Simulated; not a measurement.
# Electron bands of InSe

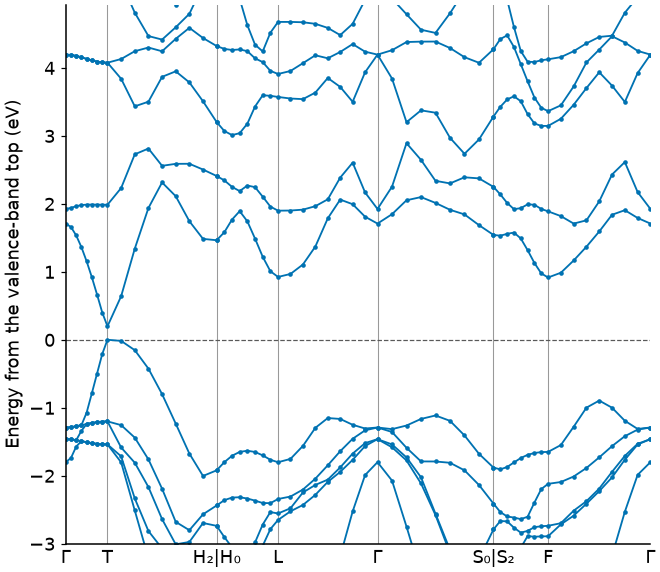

InSe, trigonal, space group R3m (No. 160); a = 3.973 Å and c = 24.389 Å. The plot shows bands calculated with the LDA functional (a plane-wave cutoff of 420 eV and 12 × 12 × 12 k-points). Dots are the computed points. Zero is the top of the valence band.

Both band edges lie at T on this path. The gap is 0.20 eV and direct on this path, to within 0.01 eV. Spin–orbit coupling is left out; with In in the crystal it would split and shift some of these bands, gaps included.

Measured cost of the runs behind these results (LDA, InSe, 4 atoms, k-mesh 12×12×12, cutoff 420 eV), all on 2 threads of AMD EPYC 9R45 (Zen 5), shared host:

| run | dense mesh | wall time |
| --- | --- | --- |
| cell relaxation | – | 44 s |
| SCF, dense-mesh levels and bands, from a saved state | 12×12×12 | 15 s |
